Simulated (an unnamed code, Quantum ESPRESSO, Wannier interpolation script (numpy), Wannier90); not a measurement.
# W: spin Hall conductivity from Wannier functions, part 2 of 2

Aim: the intrinsic spin Hall conductivity of W and its change with filling.

Quantum ESPRESSO and Wannier90; PBE, plane waves, spinors with spin–orbit coupling; Wannier interpolation.

So far. Step 2 (Self-consistent run): The run, held to time reversal, converged; its Fermi energy lies at 22.66 eV on this program's zero.

### Step 7. Check of the interpolation

Level of this step: PBE plane-wave DFT on spinors with spin-orbit coupling, PseudoDojo norm-conserving fully relativistic potentials; Wannier interpolation (Wannier90).

Before any sum the model is held against the path.

w.win

```
(the same file with)
geninterp = true
```

Run with:

```console
$ OMP_NUM_THREADS=1 postw90.x w > geninterp.out
```

Log:

```text
[excerpt: banners, tables of k-points and intermediate centres left out]
                                    SYSTEM
                                    ------
                              Lattice Vectors (Ang)
                    a_1    -1.582345   1.582345   1.582345
                    a_2     1.582345  -1.582345   1.582345
                    a_3     1.582345   1.582345  -1.582345
                   Unit Cell Volume:      15.84760  (Ang^3)
                        Reciprocal-Space Vectors (Ang^-1)
                    b_1     0.000000   1.985403   1.985403
                    b_2     1.985403   0.000000   1.985403
                    b_3     1.985403   1.985403   0.000000
 *----------------------------------------------------------------------------*
 |   Site       Fractional Coordinate          Cartesian Coordinate (Ang)     |
 +----------------------------------------------------------------------------+
 | w    1   0.00000   0.00000   0.00000   |    0.00000   0.00000   0.00000    |
 *----------------------------------------------------------------------------*
 *-------------------------------- POSTW90 -----------------------------------*
 |  Number of Wannier Functions               :                18             |
 |  Number of electrons per state             :                 1             |
 |  Scissor shift applied to conduction bands :             0.000             |
 |  Number of valence bands                   :       not defined             |
 |  Fermi energy (eV)                         :             0.000             |
 |  Output verbosity (1=low, 5=high)          :                 1             |
 |  Timing Level (1=low, 5=high)              :                 1             |
 |  Optimisation (0=memory, 3=speed)          :                 3             |
[... cut ...]
 |  Global interpolation k-points defined     :                 F             |
 *----------------------------------------------------------------------------*
 *----------------------------------------------------------------------------*
 *------------------------Generic Band Interpolation--------------------------*
 |  Compute Properties at given k-points      :                 T             |
 |  Calculate band gradients                  :                 F             |
 |  Write data into a single file             :                 T             |
 *----------------------------------------------------------------------------*
 *---------------------------------- K-MESH ----------------------------------*
 +----------------------------------------------------------------------------+
 |                    Distance to Nearest-Neighbour Shells                    |
 |                    ------------------------------------                    |
 |          Shell             Distance (Ang^-1)          Multiplicity         |
 |          -----             -----------------          ------------         |
 +----------------------------------------------------------------------------+
 | The b-vectors are chosen automatically                                     |
 | The following shells are used:                       1                     |
 +----------------------------------------------------------------------------+
 |                        Shell   # Nearest-Neighbours                        |
 |                        -----   --------------------                        |
 |                          1              12                                 |
 +----------------------------------------------------------------------------+
 | Completeness relation is fully satisfied [Eq. (B1), PRB 56, 12847 (1997)]  |
 +----------------------------------------------------------------------------+
 |                  b_k Vectors (Ang^-1) and Weights (Ang^2)                  |
 |                  ----------------------------------------                  |
 |            No.         b_k(x)      b_k(y)      b_k(z)        w_b           |
 |            ---        --------------------------------     --------        |
 +----------------------------------------------------------------------------+
 |                           b_k Directions (Ang^-1)                          |
 |                           -----------------------                          |
 |            No.           x           y           z                         |
 |            ---        --------------------------------                     |
 +----------------------------------------------------------------------------+
 Reading restart information from file w.chk :
 written on   at 19:28:19 ... done
 *---------------------------------------------------------------------------*
 |                      Generic Band Interpolation routines                  |
 *---------------------------------------------------------------------------*
 |                                All done.                                  |
 *---------------------------------------------------------------------------*
 All done: postw90 exiting
```

Wannier model against the run's bands. The electronic bands at the labelled points (eV, zero at the Fermi level; # counts the bands kept):

| point | #3 | #4 | #5 | #6 | #7 | #8 | #9 | #10 |
| --- | --- | --- | --- | --- | --- | --- | --- | --- |
| Γ | -1.52 | -1.52 | -1.52 | -1.52 | -1.01 | -1.01 | 2.23 | 2.23 |
| H | -5.94 | -5.94 | 4.86 | 4.86 | 4.86 | 4.86 | 5.59 | 5.59 |
| N | -3.68 | -3.68 | 0.47 | 0.47 | 2.05 | 2.05 | 3.18 | 3.18 |
| Γ | -1.52 | -1.52 | -1.52 | -1.52 | -1.01 | -1.01 | 2.23 | 2.23 |
| P | -2.93 | -2.93 | -2.93 | -2.93 | 3.29 | 3.29 | 3.29 | 3.29 |
| H | -5.94 | -5.94 | 4.86 | 4.86 | 4.86 | 4.86 | 5.59 | 5.59 |

The same for DFT:

| point | #3 | #4 | #5 | #6 | #7 | #8 | #9 | #10 |
| --- | --- | --- | --- | --- | --- | --- | --- | --- |
| Γ | -1.52 | -1.52 | -1.52 | -1.52 | -1.01 | -1.01 | 2.23 | 2.23 |
| H | -5.94 | -5.94 | 4.86 | 4.86 | 4.86 | 4.86 | 5.59 | 5.59 |
| N | -3.68 | -3.68 | 0.47 | 0.47 | 2.05 | 2.05 | 3.07 | 3.07 |
| Γ | -1.52 | -1.52 | -1.52 | -1.52 | -1.01 | -1.01 | 2.23 | 2.23 |
| P | -2.89 | -2.89 | -2.89 | -2.89 | 3.24 | 3.24 | 3.24 | 3.24 |
| H | -5.94 | -5.94 | 4.86 | 4.86 | 4.86 | 4.86 | 5.59 | 5.59 |

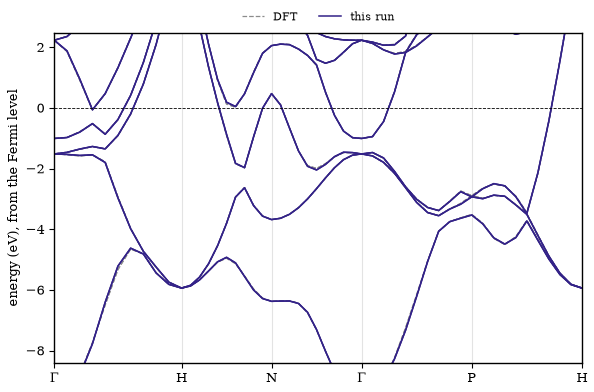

Electronic bands along the path; dashed: DFT.

Read from the output:

```
miss along the path near the Fermi energy, r.m.s.  : 0.0158 eV
miss along the path near the Fermi energy, largest : 0.0608 eV
```

### Step 8. Interpolation on dense meshes

The spin Berry curvature peaks sharply where spin–orbit coupling splits states near the Fermi energy, so the sum is repeated on finer meshes, and a temperature smooths the occupation step.

A script takes Wannier90's subspace and gauge as they are, with no iterations of its own, and reads the exact spin matrices. Pairs of states closer than 0.02 eV are damped in the spin and orbital sums (the key broadening serves the optics alone). Meshes are rounded to multiples of the Wannier mesh, and the results are averaged over the point group, which imposes its zeros and equalities. The key l_leaves_out drops the listed p shells from the orbital operator. 

berry.in

```
seed = w
model = wannier90
reduce_mesh = true
fermi_energy = 22.66284
temperature = 100
threads = 2
electrons = 6
meshes = 42 42 42  96 96 96  138 138 138
outer_window = 12.73 64.8
frozen_window = 12.73 25.66
l_leaves_out = 2  # p shells of the metals
broadening = 0.1
```

Run with:

```console
$ python berry.py berry.in
```

Log:

```text
Wannier interpolation of Berry-phase quantities

 bands 38, functions 18, k-points 216 (6 6 6), neighbours 12
 states in the outer window: 30 to 36; frozen: 4 to 12
 subspace: Omega_I = 16.6948 A^2 [...]; least singular value of the projections 4.18e-02; [...]; share on the trial orbitals 0.9707
 total spread 28.5361 A^2
   n      centre (A)                     spread (A^2)
   1    0.0000    0.0000    0.0000     2.1018
   2    0.0000    0.0000    0.0000     2.1018
   3    0.0000    0.0000    0.0000     2.2661
   4    0.0000    0.0000    0.0000     2.2661
   5    0.0000    0.0000    0.0000     2.2662
   6    0.0000    0.0000    0.0000     2.2662
[...]
sums are averaged over 96 operations of the point group (48 with time reversal)
 Fermi level of the model for 6 electrons at 100 K: 22.5879 eV (-75 meV from the typed one)
 model ready after 6 s

 anomalous Hall conductivity at the Fermi level (S/cm)
   mesh            T = 0: yz          zx          xy    |  T: yz          zx          xy       seconds   points summed
   42   42   42          0.0         0.0         0.0  |         0.0         0.0         0.0      16.8     74088
   96   96   96          0.0         0.0         0.0  |         0.0         0.0         0.0       7.2     31320
  138  138  138          0.0         0.0         0.0  |         0.0         0.0         0.0      17.8     78624
 mesh 42 42 42: spin Hall z:xy x:yz y:zx    -807.9    -807.9    -807.9; orbital    4568.0    4568.0    4568.0; Nernst   0.000   0.000   0.000
 mesh 96 96 96: spin Hall z:xy x:yz y:zx    -812.0    -812.0    -812.0; orbital    4565.1    4565.1    4565.1; Nernst   0.000   0.000   0.000
 mesh 138 138 138: spin Hall z:xy x:yz y:zx    -809.5    -809.5    -809.5; orbital    4565.7    4565.7    4565.7; Nernst   0.000   0.000   0.000
 largest part removed by the averaging on the shifted mesh 42 42 42 (noise of model and mesh): ahc 0, shc 2, ohc 21

 at the Fermi level, T = 100 K: states below 6.000, density of states 0.365 /eV a cell
[...]
plasma energies xx yy zz (eV):    6.841    6.841    6.841
[...]
spin Hall conductivity ((hbar/e) S/cm); rows current, columns field
   x         0.0        0.0        0.0
             0.0        0.0     -809.5
             0.0      809.5        0.0
   y         0.0        0.0      809.5
             0.0        0.0        0.0
          -809.5        0.0        0.0
   z         0.0     -809.5        0.0
           809.5        0.0        0.0
             0.0        0.0        0.0
 orbital (atom-centred) Hall conductivity ((hbar/e) S/cm); rows current, columns field
   x         0.0        0.0        0.0
             0.0        0.0     4565.7
             0.0    -4565.7        0.0
   y         0.0        0.0    -4565.7
             0.0        0.0        0.0
          4565.7        0.0        0.0
   z         0.0     4565.7        0.0
         -4565.7        0.0        0.0
             0.0        0.0        0.0
[...]
done after 47 s
```

It took 48 s on 2 threads; peak memory 0.33 GiB; 93 s of CPU time.

Counting electrons on the dense mesh moves the Fermi energy by -75 meV from the typed one; the mesh and smearing of the self-consistent run and the miss of the model all enter. All sums of the script use the moved value.

The model follows the run's bands within 1.5 eV of the Fermi energy to 16 meV r.m.s. and 61 meV at worst, inside the 50 and 400 meV that were set as limits.

On the meshes from coarse to fine the spin Hall component z:xy at 100 K reads -808, -812 and -810 (hbar/e) S/cm. The last step changes it by under 1 %, so at the Fermi energy the sum has settled for this model.

T = 100 K, mesh [138, 138, 138]. The spin Hall conductivity, z:xy = x:yz = y:zx by shift of the Fermi energy, zero at the neutral filling:

| shift of the Fermi energy (eV) | spin Hall conductivity, z:xy = x:yz = y:zx ((hbar/e) S/cm) |
| --- | --- |
| -1.4 | -729 |
| -1.2 | -911 |
| -1.0 | -1040 |
| -0.8 | -1103 |
| -0.6 | -1032 |
| -0.4 | -962 |
| -0.2 | -886 |
| 0.0 | -809 |
| 0.2 | -738 |
| 0.4 | -617 |
| 0.6 | -516 |
| 0.8 | -441 |
| 1.0 | -391 |
| 1.2 | -349 |
| 1.4 | -316 |

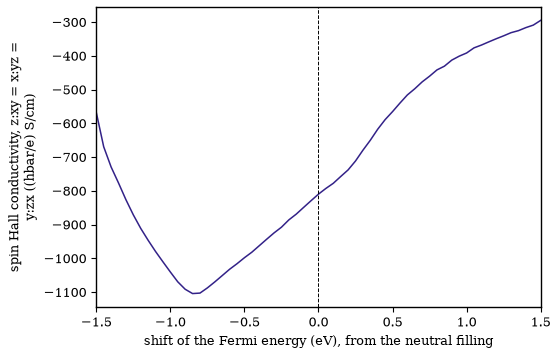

Spin Hall conductivity, z:xy = x:yz = y:zx, plotted against shift of the Fermi energy.

The orbital current is built from atom-centred L of d and f shells and p of p-block atoms; its size, and at times its sign, hang on that choice and on the model.

T = 100 K, mesh [138, 138, 138]. Table of orbital Hall conductivity, z:xy = x:yz = y:zx by shift of the Fermi energy, zero at the neutral filling:

| shift of the Fermi energy (eV) | orbital Hall conductivity, z:xy = x:yz = y:zx ((hbar/e) S/cm) |
| --- | --- |
| -1.50 | 4520 |
| -1.25 | 4547 |
| -1.00 | 4565 |
| -0.75 | 4594 |
| -0.50 | 4613 |
| -0.25 | 4600 |
| 0.00 | 4566 |
| 0.25 | 4514 |
| 0.50 | 4443 |
| 0.75 | 4345 |
| 1.00 | 4243 |
| 1.25 | 4147 |
| 1.50 | 4063 |

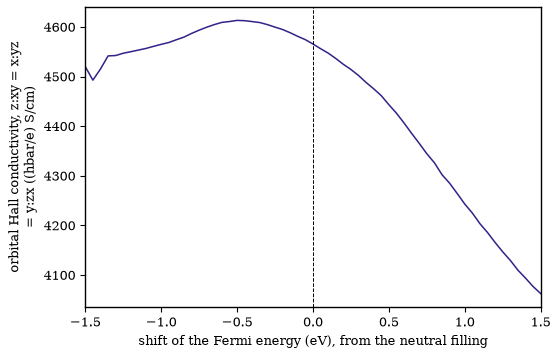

Orbital Hall conductivity, z:xy = x:yz = y:zx against shift of the Fermi energy.

Lorentzian half width 0.1 eV; sound only where both levels lie in the frozen window. Table of interband conductivity, Re xx = Re yy = Re zz by photon energy:

| photon energy (eV) | interband conductivity, Re xx = Re yy = Re zz (S/cm) |
| --- | --- |
| 0.0000 | 588 |
| 0.2500 | 835 |
| 0.5000 | 1519 |
| 0.7500 | 2593 |
| 1.0000 | 3942 |
| 1.2500 | 4071 |
| 1.5000 | 4661 |
| 1.7500 | 6079 |
| 2.0000 | 7055 |
| 2.2500 | 7610 |
| 2.5000 | 7809 |
| 2.7500 | 8118 |
| 3.0000 | 8726 |
| 3.2500 | 9447 |
| 3.5000 | 9770 |
| 3.7500 | 9811 |
| 4.0000 | 9890 |
| 4.2500 | 10366 |
| 4.5000 | 11185 |
| 4.7500 | 12442 |
| 5.0000 | 15253 |
| 5.2500 | 18999 |
| 5.5000 | 18004 |
| 5.7500 | 14041 |
| 6.0000 | 11003 |

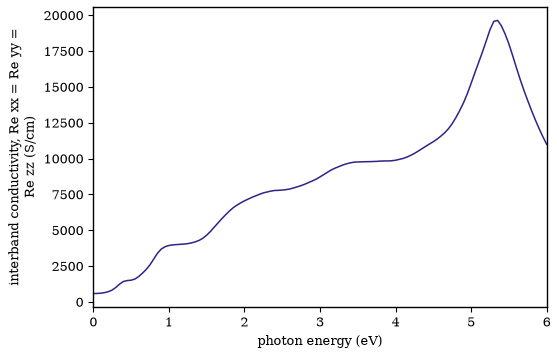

Interband conductivity, Re xx = Re yy = Re zz against photon energy.

### Step 9. Spin Hall conductivity by postw90

postw90 gives one component by its own formula, as a check of size and sign.

w.win

```
(the same file with)
berry = true
berry_task = shc
shc_method = qiao
berry_kmesh = 24 24 24
shc_alpha = 1
shc_beta = 2
shc_gamma = 3
kubo_adpt_smr = false
kubo_smr_fixed_en_width = 0.05
fermi_energy_min = 21.6628
fermi_energy_max = 23.6628
fermi_energy_step = 0.1
```

Run with:

```console
$ OMP_NUM_THREADS=1 mpirun -n 2 postw90.x w > shc.out
```

Log:

```text
[excerpt: banners, tables of k-points and intermediate centres left out]
                                    SYSTEM
                                    ------
                              Lattice Vectors (Ang)
                    a_1    -1.582345   1.582345   1.582345
                    a_2     1.582345  -1.582345   1.582345
                    a_3     1.582345   1.582345  -1.582345
                   Unit Cell Volume:      15.84760  (Ang^3)
                        Reciprocal-Space Vectors (Ang^-1)
                    b_1     0.000000   1.985403   1.985403
                    b_2     1.985403   0.000000   1.985403
                    b_3     1.985403   1.985403   0.000000
 *----------------------------------------------------------------------------*
 |   Site       Fractional Coordinate          Cartesian Coordinate (Ang)     |
 +----------------------------------------------------------------------------+
 | w    1   0.00000   0.00000   0.00000   |    0.00000   0.00000   0.00000    |
 *----------------------------------------------------------------------------*
 *-------------------------------- POSTW90 -----------------------------------*
 |  Number of Wannier Functions               :                18             |
 |  Number of electrons per state             :                 1             |
 |  Scissor shift applied to conduction bands :             0.000             |
 |  Number of valence bands                   :       not defined             |
 |  Fermi energy     :      21 steps from   21.663 to   23.663 eV             |
 |  Output verbosity (1=low, 5=high)          :                 1             |
 |  Timing Level (1=low, 5=high)              :                 1             |
 |  Optimisation (0=memory, 3=speed)          :                 3             |
[... cut ...]
 +----------------------------------------------------------------------------+
 | Completeness relation is fully satisfied [Eq. (B1), PRB 56, 12847 (1997)]  |
 +----------------------------------------------------------------------------+
 |                  b_k Vectors (Ang^-1) and Weights (Ang^2)                  |
 |                  ----------------------------------------                  |
 |            No.         b_k(x)      b_k(y)      b_k(z)        w_b           |
 |            ---        --------------------------------     --------        |
 +----------------------------------------------------------------------------+
 |                           b_k Directions (Ang^-1)                          |
 |                           -----------------------                          |
 |            No.           x           y           z                         |
 |            ---        --------------------------------                     |
 +----------------------------------------------------------------------------+
 Reading restart information from file w.chk :
 written on   at 19:28:19 ... done
 Reading overlaps from w.mmn in get_AA_R
 Reading spin matrices from w.spn in get_SS_R : Created
 Reading spin matrices from w.spn in get_SHC_R : Created
 Reading overlaps from w.mmn in get_SHC_R
 Properties calculated in module  b e r r y
   * Spin Hall Conductivity
     Qiao's SHC (Phys.Rev.B 98.214402)
     Fermi energy scan
 Calculation started
 Interpolation grid: 24 24 24
 Using fixed smearing
       fixed smearing width    0.050 eV
 Output data files related to Spin Hall conductivity:
   * w-shc-fermiscan.dat
 All done: postw90 exiting
```

T = 0 K, mesh [24, 24, 24]. The spin Hall conductivity, z:xy by shift of the Fermi energy, zero at the Fermi energy typed for the model:

| shift of the Fermi energy (eV) | spin Hall conductivity, z:xy ((hbar/e) S/cm) |
| --- | --- |
| -1.000 | -1087 |
| -0.900 | -1075 |
| -0.800 | -1080 |
| -0.700 | -1057 |
| -0.600 | -961 |
| -0.500 | -1033 |
| -0.400 | -962 |
| -0.300 | -829 |
| -0.200 | -772 |
| -0.100 | -713 |
| 0.000 | -709 |
| 0.100 | -836 |
| 0.200 | -680 |
| 0.300 | -552 |
| 0.400 | -504 |
| 0.500 | -543 |
| 0.600 | -454 |
| 0.700 | -453 |
| 0.800 | -362 |
| 0.900 | -298 |
| 1.000 | -335 |

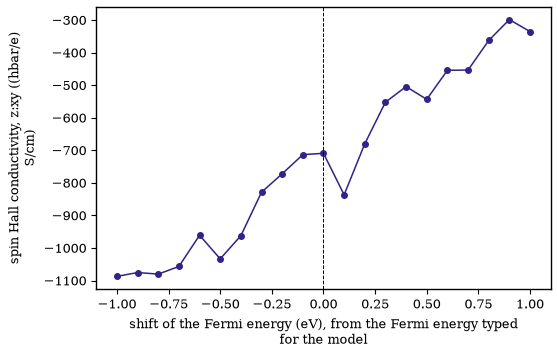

Spin Hall conductivity, z:xy, plotted against shift of the Fermi energy.

The scan is centred on the Fermi energy typed for the model. At zero temperature and on this coarse mesh it is a rough check: at zero shift it gives -709, and the dense sum at 100 K gave -810 for this component, at a Fermi energy moved by -75 meV. The two also damp close pairs of states differently (0.05 and 0.02 eV), which matters where spin–orbit splittings are that small.

### Step 10. Size in conductance quanta

The volume an atom is 15.85 Å³, and its cube root, d = 2.51 Å, serves as a length scale. One conductance quantum over that length gives (e²/h)/d = 3.874×10⁻⁵ S / 2.51×10⁻⁸ cm = 1543 S/cm. The computed -810 (ħ/e) × S/cm is -0.52 of that. For a sample with a resistivity of 50 μΩ cm (σ = 2×10⁴ S/cm, a value assumed for the example) the spin Hall angle, θ = (2e/ħ) σ_s/σ, would be 2 × -810/20000 = -8.1 %; authors who leave out the factor 2 quote half of that.

### Step 11. What came out

```yaml
spin_hall_conductivity_z_xy_spin_current_field_at_100_k: -810 (hbar/e) S/cm
orbital_hall_conductivity_z_xy_at_100_k_atom_centred_l_of_d_and_f_shells_and_p_of_p_block_atoms: 4566 (hbar/e) S/cm
wannier_functions: 18, miss along the path 16 meV r.m.s. near the Fermi energy
```

What this shows: The spin Hall conductivity z:xy is -810 (hbar/e) S/cm, a sizeable value. Within ±1.0 eV this spin Hall component is largest in size, about -1104, with the Fermi energy shifted by -0.85 eV; away from zero shift the mesh wasn't checked. Along the transition series the intrinsic spin Hall conductivity tends to be negative up to about seven s and d electrons an atom and positive beyond, following the sign of L·S. This crystal has 6, and its sign follows the trend. Only the intrinsic part is computed; wherever there are carriers, scattering adds side-jump and skew parts of either sign.

[Logs and program files are shortened in this print: banners, set-up blocks, solver, clock and traceback lines can be left out without a mark of their own.]

[Logs are printed without paths, hosts, clocks, repeated set-up lines and the standing remarks that a program may print on its own settings, such as how far it seeks lower states.]

[Hosts, paths, dates, database ids (printed as entryN), source tags and the programs' standing remarks are cut or masked in the printed files.]

[Where a cell is said to come from a database of computed structures, the database is the Materials Project.]

[Lattice constants of own cells that a recipe calls measured were typed without a cited source.]

[This study's Quantum ESPRESSO runs used version 7.5.]
